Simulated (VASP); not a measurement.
**Absorption of RbCdF3 from time-dependent hybrids**

Wanted: excitation energies of RbCdF3 by functional. The cell has space group Pm-3m, a computed entry that need not be the common form of this compound. The start is a computed cell from the Materials Project.

Calculated with VASP 6.6.1; LDA; plane waves and PAW (Cd, Rb_sv, F), in the first sound run; inputs show where later runs differ.

### 1. Set-up

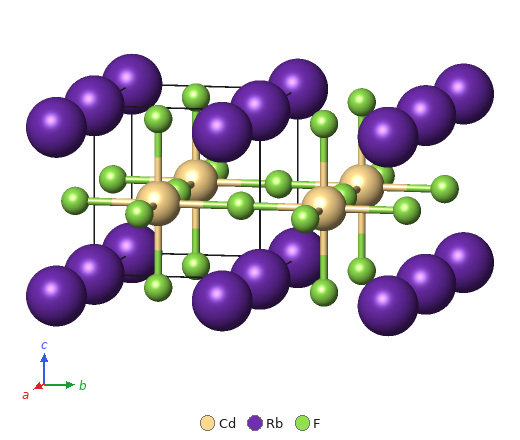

The starting structure, seen slightly off an axis (cadmium orange, rubidium purple, fluorine green). 2×2×1 cells are drawn. Some periodic images of atoms are drawn too.

Structure file:

```
Cd Rb F
1.0
     4.42498    0.00000    0.00000
     0.00000    4.42498    0.00000
     0.00000    0.00000    4.42498
Cd Rb F
1 1 3
Direct
  0.50000 0.50000 0.50000
  0.00000 0.00000 0.00000
  0.00000 0.50000 0.50000
  0.50000 0.00000 0.50000
  0.50000 0.50000 0.00000
```

### 2. Relaxation

The atoms are relaxed first inside the given cell, which is kept (ISIF = 2), since band edges depend on the positions.

File INCAR:

```
SYSTEM = RbCdF3
PREC = Accurate
ENCUT = 520
EDIFF = 1E-06
NELM = 100
ISMEAR = 0
SIGMA = 0.05
LREAL = .FALSE.
ALGO = Normal
GGA = CA
NBANDS = 27
LWAVE = .FALSE.
LCHARG = .FALSE.
KPAR = 4
IBRION = 2
NSW = 60
ISIF = 2
EDIFFG = -0.01
```

File POSCAR:

```
RbCdF3
1.0
    4.4249807300      0.0000000000      0.0000000000
    0.0000000000      4.4249807300      0.0000000000
    0.0000000000      0.0000000000      4.4249807300
Cd Rb F
1 1 3
Direct
    0.5000000000      0.5000000000      0.5000000000
    0.0000000000      0.0000000000      0.0000000000
    0.0000000000      0.5000000000      0.5000000000
    0.5000000000      0.0000000000      0.5000000000
    0.5000000000      0.5000000000      0.0000000000
```

File KPOINTS:

```
Automatic mesh
0
Gamma
5 5 5
0 0 0
```

PAW data sets: Cd, Rb_sv and F (PBE family, release 64).

Command:

```console
$ mpirun -np 4 vasp_std
```

What it wrote:

```text
[banner, memory and clock lines left out]
running    4 mpi-ranks, on    1 nodes
 distrk:  each k-point on    1 cores,    4 groups
 distr:  one band on    1 cores,    1 groups

 POSCAR found type information on POSCAR CdRbF
 POSCAR found :  3 types and       5 ions
|                                                                             |
|               ----> ADVICE to this user running VASP <----                  |
|                                                                             |
|     You enforced a specific xc type in the INCAR file but a different       |
|     [... a line on the potential file left out ...]
|     I HOPE YOU KNOW WHAT YOU ARE DOING!                                     |
|                                                                             |

 LDA part: xc-table for (Slater(with rela. corr.)+CA(PZ))
 , standard interpolation
 POSCAR, INCAR and KPOINTS ok, starting setup
 FFT: planning ... GRIDC
 FFT: planning ... GRID_SOFT
 FFT: planning ... GRID
 WAVECAR not read
 entering main loop
       N       E                     dE             d eps       ncg     rms          rms(c)
DAV:   1     0.310888639205E+03    0.31089E+03   -0.23364E+04   540   0.151E+03
DAV:   2    -0.512521985424E+01   -0.31601E+03   -0.30778E+03   632   0.355E+02
DAV:   3    -0.238197239465E+02   -0.18695E+02   -0.18626E+02   629   0.933E+01
DAV:   4    -0.242058482488E+02   -0.38612E+00   -0.38572E+00   842   0.109E+01
DAV:   5    -0.242084179214E+02   -0.25697E-02   -0.25696E-02   610   0.799E-01    0.113E+01
DAV:   6    -0.219798976611E+02    0.22285E+01   -0.79287E+00   723   0.361E+01    0.858E+00
DAV:   7    -0.219585379980E+02    0.21360E-01   -0.95266E-01   588   0.738E+00    0.558E+00
DAV:   8    -0.219148516509E+02    0.43686E-01   -0.35631E-01   587   0.437E+00    0.120E+00
DAV:   9    -0.218919635826E+02    0.22888E-01   -0.94711E-02   597   0.246E+00    0.172E-01
DAV:  10    -0.218923619953E+02   -0.39841E-03   -0.53622E-03   644   0.655E-01    0.120E-01
DAV:  11    -0.218924180509E+02   -0.56056E-04   -0.21919E-04   696   0.154E-01    0.762E-02
DAV:  12    -0.218924103664E+02    0.76845E-05   -0.20485E-04   585   0.117E-01    0.120E-02
DAV:  13    -0.218924094844E+02    0.88198E-06   -0.71182E-06   610   0.206E-02
   1 F= -.21892409E+02 E0= -.21892409E+02  d E =-.218924E+02
 curvature:   0.00 expect dE= 0.000E+00 dE for cont linesearch  0.000E+00
 trial: gam= 0.00000 g(F)=  0.000E+00 g(S)=  0.000E+00 ort = 0.000E+00 (trialstep = 0.100E+01)
 search vector abs. value=  0.100E-09
 reached required accuracy - stopping structural energy minimisation
```

Wall time 17 s (4 MPI ranks of AMD EPYC 7R43, shared host); peak memory 0.6 GiB.

The logs omit lines about the potential files and the build; timing stands in the text.

Parts of OUTCAR (step 2):

```text
ion  position               nearest neighbor table
   1  0.500  0.500  0.500-   3 2.21   4 2.21   5 2.21   5 2.21   4 2.21   3 2.21   2 3.83   2 3.83
                             2 3.83   2 3.83   2 3.83   2 3.83   2 3.83   2 3.83
   2  0.000  0.000  0.000-   3 3.13   4 3.13   5 3.13   3 3.13   4 3.13   3 3.13   5 3.13   3 3.13
                             4 3.13   5 3.13   4 3.13   5 3.13   1 3.83   1 3.83   1 3.83   1 3.83
   3  0.000  0.500  0.500-   1 2.21   1 2.21   2 3.13   2 3.13   2 3.13   2 3.13
   4  0.500  0.000  0.500-   1 2.21   1 2.21   2 3.13   2 3.13   2 3.13   2 3.13
   5  0.500  0.500  0.000-   1 2.21   1 2.21   2 3.13   2 3.13   2 3.13   2 3.13

  LATTYP: Found a simple cubic cell.
 ALAT       =     4.4249807300

 Subroutine GETGRP returns: Found 48 space group operations
 (whereof 48 operations were pure point group operations)

The static configuration has the point symmetry O_h .

 Found     10 irreducible k-points:

   k-points           NKPTS =     10   k-points in BZ     NKDIM =     10   number of bands    NBANDS=     27

   dimension x,y,z NGX =    36 NGY =   36 NGZ =   36
   dimension x,y,z NGXF=    72 NGYF=   72 NGZF=   72

   ENCUT  =  520.0 eV  38.22 Ry    6.18 a.u.   8.23  8.23  8.23*2*pi/ulx,y,z

   NELECT =      42.0000    total number of electrons

 k-points in reciprocal lattice and weights: Automatic mesh
   0.00000000  0.00000000  0.00000000       0.008
   0.20000000  0.00000000  0.00000000       0.048
   0.40000000  0.00000000  0.00000000       0.048
   0.20000000  0.20000000  0.00000000       0.096
   0.40000000  0.20000000  0.00000000       0.192
   0.40000000  0.40000000  0.00000000       0.096
   0.20000000  0.20000000  0.20000000       0.064
   0.40000000  0.20000000  0.20000000       0.192
   0.40000000  0.40000000  0.20000000       0.192
   0.40000000  0.40000000  0.40000000       0.064

 average (electrostatic) potential at core
       1 -39.7809       2 -37.5651       3 -78.3089       4 -78.3089       5 -78.3089

 E-fermi :  -1.8421

 k-point     1 :       0.0000    0.0000    0.0000
  band No.  band energies     occupation
    ...
     17      -3.5342      2.00000
     18      -3.5342      2.00000
     19      -3.3981      2.00000
     20      -3.3981      2.00000
     21      -3.3981      2.00000
     22       1.0425      0.00000
     23       6.0544      0.00000
     24       6.0544      0.00000
     25       6.8376      0.00000
     26       8.7490      0.00000
    ...

 k-point     2 :       0.2000    0.0000    0.0000
  band No.  band energies     occupation
    ...
     17      -3.5412      2.00000
     18      -3.5245      2.00000
     19      -3.5245      2.00000
     20      -3.3846      2.00000
     21      -3.3846      2.00000
     22       1.7240      0.00000
     23       6.1589      0.00000
     24       6.3231      0.00000
     25       7.1342      0.00000
     26       8.4567      0.00000
    ...

 k-point     3 :       0.4000    0.0000    0.0000
  band No.  band energies     occupation
    ...
     17      -3.5855      2.00000
     18      -3.5454      2.00000
     19      -3.5454      2.00000
     20      -3.3186      2.00000
     21      -3.3186      2.00000
     22       3.1946      0.00000
     23       5.3964      0.00000
     24       6.8012      0.00000
     25       8.1574      0.00000
     26       8.1574      0.00000
    ...

  Total       -1.9863352     -1.9863352     -1.9863352     -0.0000000      0.0000000      0.0000000
  in kB      -36.7306805    -36.7306805    -36.7306805     -0.0000000      0.0000000      0.0000000
  external PRESSURE =     -36.7306805 kB  Pullay stress =       0.0000000 kB

  energy-cutoff  :      520.00
  volume of cell :       86.64
      direct lattice vectors                 reciprocal lattice vectors
     4.424980730  0.000000000  0.000000000     0.225989685  0.000000000  0.000000000
     0.000000000  4.424980730  0.000000000     0.000000000  0.225989685  0.000000000
     0.000000000  0.000000000  4.424980730     0.000000000  0.000000000  0.225989685

 POSITION                                       TOTAL-FORCE (eV/Angst)
 -----------------------------------------------------------------------------------
      2.21249      2.21249      2.21249         0.000000      0.000000      0.000000
      0.00000      0.00000      0.00000         0.000000      0.000000      0.000000
      0.00000      2.21249      2.21249         0.000000      0.000000      0.000000
      2.21249      0.00000      2.21249         0.000000      0.000000      0.000000
      2.21249      2.21249      0.00000         0.000000      0.000000      0.000000
 -----------------------------------------------------------------------------------
    total drift:                                0.000000      0.000000      0.000000

  FREE ENERGIE OF THE ION-ELECTRON SYSTEM (eV)
  ---------------------------------------------------
  free  energy   TOTEN  =       -21.8924094844 eV

  energy  without entropy=      -21.8924094844  energy(sigma->0) =      -21.89240948

 reached required accuracy - stopping structural energy minimisation

[... 3 further parts left out ...]
```

CONTCAR:

```
RbCdF3
   1.00000000000000
     4.4249807299999997    0.0000000000000000    0.0000000000000000
     0.0000000000000000    4.4249807299999997    0.0000000000000000
     0.0000000000000000    0.0000000000000000    4.4249807299999997
  Cd              Rb              F
     1     1     3
Direct
     0.5000000000000000    0.5000000000000000    0.5000000000000000
     0.0000000000000000    0.0000000000000000    0.0000000000000000
     0.0000000000000000    0.5000000000000000    0.5000000000000000
     0.5000000000000000    0.0000000000000000    0.5000000000000000
     0.5000000000000000    0.5000000000000000    0.0000000000000000
```

The PAW data sets were made with PBE, though LDA sets exist; this is a small mismatch. The run keeps the 48 symmetry operations of its start, so it cannot find a distortion of lower symmetry.

The forces vanish from the start, and no atom moves.

This step gave:

```yaml
free_energy_toten: -21.89 eV
fermi_energy: -1.842 eV
pressure: -3.673 GPa
```

The forces stay under 1e-4 eV/Å.

### 3. Ground state at LDA

The orbitals come from a self-consistent LDA run. EDIFF is tight for accurate orbitals, and a narrow smearing avoids fractional occupations.

File INCAR:

```
SYSTEM = RbCdF3
PREC = Accurate
ENCUT = 420
EDIFF = 1E-08
NELM = 100
ISMEAR = 0
SIGMA = 0.01
LREAL = .FALSE.
ALGO = Normal
GGA = CA
NBANDS = 27
LORBIT = 11
LWAVE = .TRUE.
LCHARG = .FALSE.
KPAR = 4
```

POSCAR is that of step 2.

File KPOINTS:

```
Automatic mesh
0
Gamma
4 4 4
0 0 0
```

Command:

```console
$ mpirun -np 4 vasp_std
```

What it wrote:

```text
[banner, memory and clock lines left out]
running    4 mpi-ranks, on    1 nodes
 distrk:  each k-point on    1 cores,    4 groups
 distr:  one band on    1 cores,    1 groups

 POSCAR found type information on POSCAR CdRbF
 POSCAR found :  3 types and       5 ions
 [... a notice as in an earlier step ...]

 LDA part: xc-table for (Slater(with rela. corr.)+CA(PZ))
 , standard interpolation
 POSCAR, INCAR and KPOINTS ok, starting setup
 FFT: planning ... GRIDC
 FFT: planning ... GRID_SOFT
 FFT: planning ... GRID
 WAVECAR not read
 entering main loop
       N       E                     dE             d eps       ncg     rms          rms(c)
DAV:   1     0.274957813234E+03    0.27496E+03   -0.20674E+04   540   0.128E+03
DAV:   2    -0.910039987888E+01   -0.28406E+03   -0.27560E+03   632   0.328E+02
DAV:   3    -0.238492217208E+02   -0.14749E+02   -0.14695E+02   656   0.815E+01
DAV:   4    -0.241418401406E+02   -0.29262E+00   -0.29236E+00   797   0.938E+00
DAV:   5    -0.241437541050E+02   -0.19140E-02   -0.19139E-02   649   0.758E-01    0.111E+01
DAV:   6    -0.219876105089E+02    0.21561E+01   -0.74133E+00   737   0.343E+01    0.856E+00
DAV:   7    -0.219517548672E+02    0.35856E-01   -0.86097E-01   587   0.671E+00    0.556E+00
DAV:   8    -0.219034249423E+02    0.48330E-01   -0.33102E-01   609   0.419E+00    0.117E+00
DAV:   9    -0.218827777133E+02    0.20647E-01   -0.86997E-02   597   0.231E+00    0.164E-01
DAV:  10    -0.218831686267E+02   -0.39091E-03   -0.49085E-03   646   0.618E-01    0.118E-01
DAV:  11    -0.218832274394E+02   -0.58813E-04   -0.21227E-04   696   0.155E-01    0.766E-02
DAV:  12    -0.218832183794E+02    0.90600E-05   -0.22385E-04   570   0.118E-01    0.117E-02
DAV:  13    -0.218832173693E+02    0.10101E-05   -0.74301E-06   610   0.206E-02    0.858E-03
DAV:  14    -0.218832171591E+02    0.21023E-06   -0.14937E-06   674   0.105E-02    0.769E-04
DAV:  15    -0.218832171683E+02   -0.92241E-08   -0.93532E-08   650   0.247E-03
   1 F= -.21883217E+02 E0= -.21883217E+02  d E =-.119307E-29
 writing wavefunctions
```

Wall time 8.6 s (4 MPI ranks); peak memory 0.51 GiB; 32 s of CPU time.

Parts of OUTCAR (step 3):

```text
The static configuration has the point symmetry O_h .

 Found     10 irreducible k-points:

   dimension x,y,z NGX =    30 NGY =   30 NGZ =   30
   dimension x,y,z NGXF=    60 NGYF=   60 NGZF=   60

   ENCUT  =  420.0 eV  30.87 Ry    5.56 a.u.   7.39  7.39  7.39*2*pi/ulx,y,z

   NELECT =      42.0000    total number of electrons

 E-fermi :  -1.7770

 k-point     1 :       0.0000    0.0000    0.0000
  band No.  band energies     occupation
    ...
     17      -3.5571      2.00000
     18      -3.5571      2.00000
     19      -3.4141      2.00000
     20      -3.4141      2.00000
     21      -3.4141      2.00000
     22       1.0406      0.00000
     23       6.0542      0.00000
     24       6.0542      0.00000
     25       6.8378      0.00000
     26       8.7487      0.00000
    ...

 k-point     2 :       0.2500    0.0000    0.0000
  band No.  band energies     occupation
    ...
     17      -3.5985      2.00000
     18      -3.5458      2.00000
     19      -3.5458      2.00000
     20      -3.3870      2.00000
     21      -3.3870      2.00000
     22       2.0591      0.00000
     23       6.0568      0.00000
     24       6.4497      0.00000
     25       7.4231      0.00000
     26       8.3622      0.00000
    ...

  Total       -4.3612117     -4.3612117     -4.3612117     -0.0000000      0.0000000      0.0000000
  in kB      -80.6461429    -80.6461429    -80.6461429     -0.0000000      0.0000000      0.0000000
  external PRESSURE =     -80.6461429 kB  Pullay stress =       0.0000000 kB

  energy-cutoff  :      420.00
  volume of cell :       86.64
      direct lattice vectors                 reciprocal lattice vectors
     4.424980730  0.000000000  0.000000000     0.225989685  0.000000000  0.000000000
     0.000000000  4.424980730  0.000000000     0.000000000  0.225989685  0.000000000
     0.000000000  0.000000000  4.424980730     0.000000000  0.000000000  0.225989685

 POSITION                                       TOTAL-FORCE (eV/Angst)
 -----------------------------------------------------------------------------------
      2.21249      2.21249      2.21249         0.000000      0.000000      0.000000
      0.00000      0.00000      0.00000         0.000000      0.000000      0.000000
      0.00000      2.21249      2.21249         0.000000      0.000000      0.000000
      2.21249      0.00000      2.21249         0.000000      0.000000      0.000000
      2.21249      2.21249      0.00000         0.000000      0.000000      0.000000
 -----------------------------------------------------------------------------------
    total drift:                                0.000000      0.000000     -0.000000

  FREE ENERGIE OF THE ION-ELECTRON SYSTEM (eV)
  ---------------------------------------------------
  free  energy   TOTEN  =       -21.8832171683 eV

  energy  without entropy=      -21.8832171683  energy(sigma->0) =      -21.88321717

 total charge
# of ion       s       p       d       tot
------------------------------------------
    1        0.272   0.242   9.694  10.208
    2        1.929   5.361   0.016   7.306
    3        1.751   4.325   0.000   6.076
    4        1.751   4.325   0.000   6.076
    5        1.751   4.325   0.000   6.076
--------------------------------------------------
tot          7.453  18.579   9.710  35.741

[... 4 parts as in an earlier step ...]

[... 6 further parts left out ...]
```

The gap is read on the k-mesh alone, so it is an upper bound where the band edges lie off the mesh.

A gap read on the k-mesh alone can miss the band edges.

Numbers from this step:

| Quantity | Value |
| --- | --- |
| free energy (TOTEN) | -21.88 eV |
| Fermi energy | -1.777 eV |
| pressure | -8.065 GPa |
| gap on the k-mesh | 2.895 eV |
| least direct gap on the k-mesh | 4.455 eV |

### 4. Empty bands, functional LDA

ALGO = Exact diagonalises the converged Hamiltonian in one step, and LOPTICS writes the k-derivatives of the orbitals (WAVEDER), which give the transition dipoles.

File INCAR:

```
SYSTEM = RbCdF3
PREC = Accurate
ENCUT = 420
ISMEAR = 0
SIGMA = 0.01
LREAL = .FALSE.
GGA = CA
NBANDS = 40
ALGO = Exact
NELM = 1
LWAVE = .TRUE.
LCHARG = .FALSE.
LOPTICS = .TRUE.
NEDOS = 1000
CSHIFT = 0.1
```

POSCAR is that of step 3.

KPOINTS is that of step 3.

Command:

```console
$ mpirun -np 4 vasp_std
```

What it wrote:

```text
[banner, memory and clock lines left out]
running    4 mpi-ranks, on    1 nodes
 distrk:  each k-point on    4 cores,    1 groups
 distr:  one band on    1 cores,    4 groups

 POSCAR found type information on POSCAR CdRbF
 POSCAR found :  3 types and       5 ions
 [... a notice as in an earlier step ...]

 LDA part: xc-table for (Slater(with rela. corr.)+CA(PZ))
 , standard interpolation
 found WAVECAR, reading the header
  number of bands has changed, file:    27 present:    40
  trying to continue reading WAVECAR, but it might fail
 POSCAR, INCAR and KPOINTS ok, starting setup
 FFT: planning ... GRIDC
 FFT: planning ... GRID_SOFT
 FFT: planning ... GRID
 reading WAVECAR
 random initialization beyond band           27
 the WAVECAR file was read successfully
 initial charge from wavefunction
 entering main loop
       N       E                     dE             d eps       ncg     rms          rms(c)
DIA:   1    -0.218832171913E+02   -0.21883E+02    0.00000E+00     0   0.000E+00
   1 F= -.21883217E+02 E0= -.21883217E+02  d E =-.125627E-13
 writing wavefunctions
 optical routines
 imaginary and real dielectric function
 recalculating local potential from charge density
 direction            1
 direction            2
 direction            3
```

It took 51 s on 4 MPI ranks; peak memory 1.1 GiB.

Parts of OUTCAR (step 4):

```text
The static configuration has the point symmetry O_h .

 Found     10 irreducible k-points:

   k-points           NKPTS =     10   k-points in BZ     NKDIM =     10   number of bands    NBANDS=     40

   NELECT =      42.0000    total number of electrons

 E-fermi :  -1.8056

 k-point     1 :       0.0000    0.0000    0.0000
  band No.  band energies     occupation
    ...
     17      -3.5567      2.00000
     18      -3.5567      2.00000
     19      -3.4137      2.00000
     20      -3.4137      2.00000
     21      -3.4137      2.00000
     22       1.0407      0.00000
     23       6.0542      0.00000
     24       6.0542      0.00000
     25       6.8378      0.00000
     26       8.7487      0.00000
    ...

 k-point     2 :       0.2500    0.0000    0.0000
  band No.  band energies     occupation
    ...
     17      -3.5982      2.00000
     18      -3.5455      2.00000
     19      -3.5455      2.00000
     20      -3.3866      2.00000
     21      -3.3866      2.00000
     22       2.0592      0.00000
     23       6.0569      0.00000
     24       6.4497      0.00000
     25       7.4231      0.00000
     26       8.3622      0.00000
    ...

  Total       -4.3712669     -4.3712669     -4.3712669      0.0000000      0.0000000     -0.0000000
  in kB      -80.8320797    -80.8320797    -80.8320797      0.0000000      0.0000000     -0.0000000
  external PRESSURE =     -80.8320797 kB  Pullay stress =       0.0000000 kB

  FREE ENERGIE OF THE ION-ELECTRON SYSTEM (eV)
  ---------------------------------------------------
  free  energy   TOTEN  =       -21.8832171913 eV

  energy  without entropy=      -21.8832171913  energy(sigma->0) =      -21.88321719

 plasma frequency squared (from intraband transitions) (eV^2)
  --------------------------------------------------------------------------------------
       0.000      -0.000      -0.000
       0.000       0.000      -0.000
       0.000       0.000       0.000

[... 8 parts as in an earlier step ...]

[... 5 further parts left out ...]
```

WAVECAR now holds 40 bands for 42 electrons. Its independent-particle dielectric tensor has xx, yy, zz = 2.4, 2.4, 2.4 on this mesh, which isn't tested for convergence in mesh or bands and lacks local fields.

[end of part 1 of 5]

[Lines on the potential files, build, host, timing and source positions are cut from VASP's logs without a mark.]

[Logs are printed without paths, hosts, clocks, repeated set-up lines and the standing remarks that a program may print on its own settings, such as how far it seeks lower states.]

[Hosts, paths, dates, database ids (printed as entryN), source tags and the programs' standing remarks are cut or masked in the printed files.]

[Pressures printed for these runs are not shown converged in the cutoff: they can be off by several GPa and have the wrong sign.]

[In band tables of VASP the shares of atoms and orbitals are scaled to a sum of 1 inside the atoms' spheres.]
